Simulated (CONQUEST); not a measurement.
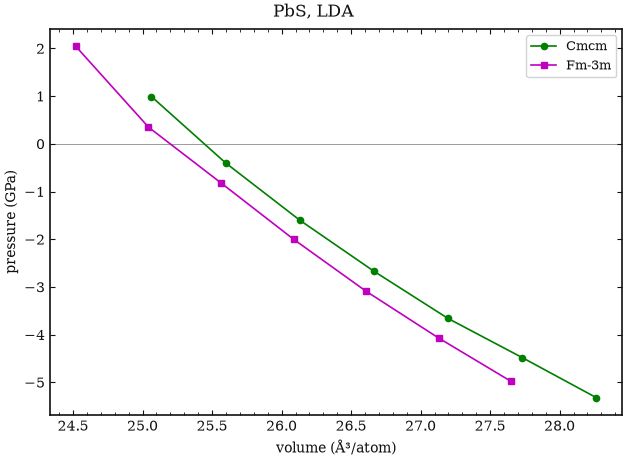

The picture above shows the pressure against volume, with one curve for each structure, for PbS.

Method: DFT in numerical atomic orbitals with pseudopotentials, no spin polarisation; energies at scaled volumes of the given cell, shape and fractions fixed, counted from the fit's minimum, third-order Birch-Murnaghan fit (CONQUEST 1.3). Level: LDA.

- occupations: Fermi–Dirac
- smearing width: 0.05 eV
- potentials: PseudoDojo NC LDA

Settings that differ: Cmcm: k mesh 7×6×3; Fm-3m: k mesh 6×6×5.

Order the curves by fitted equilibrium volume, smallest first.

Answer. Fm-3m 25.212, Cmcm 25.431 Å³/atom.

Order the curves by fitted bulk modulus, smallest first.

Answer. Cmcm 62.9, Fm-3m 64.1 GPa.

For Cmcm: read off the course of the pressure.

Answer. It falls from 0.99 GPa at volume 25.06 Å³/atom to −5.32 GPa at 28.26 Å³/atom, and changes sign near 25.44 Å³/atom.

For Fm-3m: how does the pressure vary with volume?

Answer. It falls from 2.04 GPa at volume 24.52 Å³/atom to −4.98 GPa at 27.65 Å³/atom, and changes sign near 25.20 Å³/atom.

Limits of the calculation: spin-orbit coupling left out, heavy elements; shape and atomic fractions are frozen while scaling, which makes layered, chain and framework solids too stiff.

Of two timed runs behind this (LDA equation of state), the shorter needed 8.2 min of wall time and the longer 13 min, on one thread of AMD EPYC 7R13 (Zen 3) or Intel Xeon Platinum 8375C (Ice Lake). The hosts were shared, so the times are rough.
